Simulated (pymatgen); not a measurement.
# The Debye–Waller factor in a powder pattern: NaFeGe₂O₆

NaFeGe₂O₆, monoclinic, space group C2/c (No. 15), with a = 10.196 Å, b = 9.035 Å, c = 5.594 Å and β = 107.8° (computed by DFT). The lines were computed for Cu Kα radiation (1.5418 Å) by kinematic theory, once with the atoms at rest and then with B factors that average 0.97 Å², 1.94 Å² and 3.88 Å². Each pattern is scaled to its strongest line; the right panel compares each line with its height for atoms at rest, relative to the line at the lowest angle.

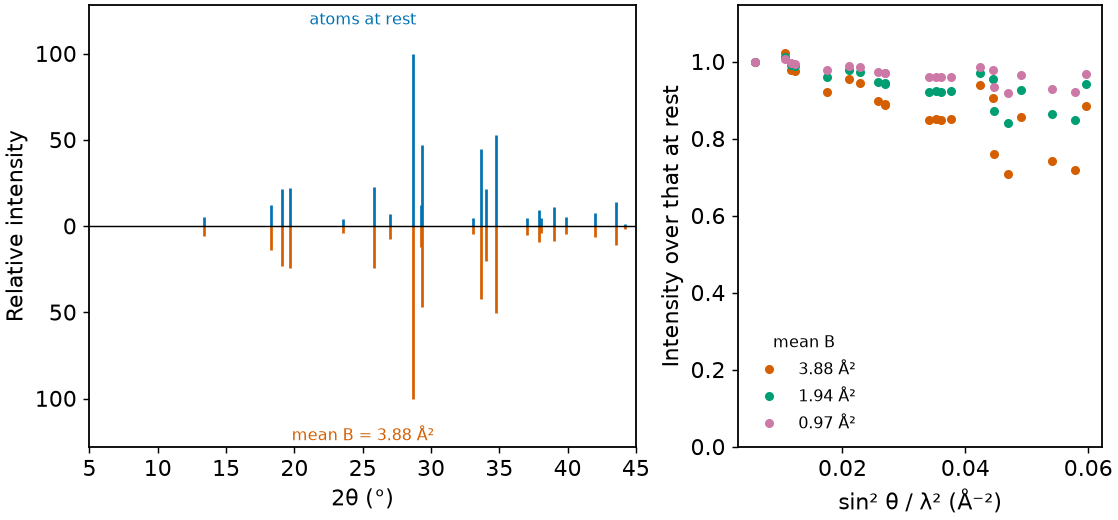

Thermal motion leaves every line where it is and weakens it by exp(−2B sin² θ/λ²), the more the higher the angle. (240) at 44.23°, the line at the highest angle that all runs share, keeps 89 % of its intensity when B averages 3.88 Å², measured against (110) at 13.39°. The formula with that mean B gives 66 %. The difference comes from the atoms' unlike B factors, which weigh differently in each line. The structure is taken as given: this run doesn't tell whether it is the form that the compound takes at room conditions.

Wall times of the underlying runs (pymatgen, X-ray powder pattern, NaFeGe2O6): 4 runs, 1.4 s each, on 1 thread of Arm Neoverse V2, shared host.
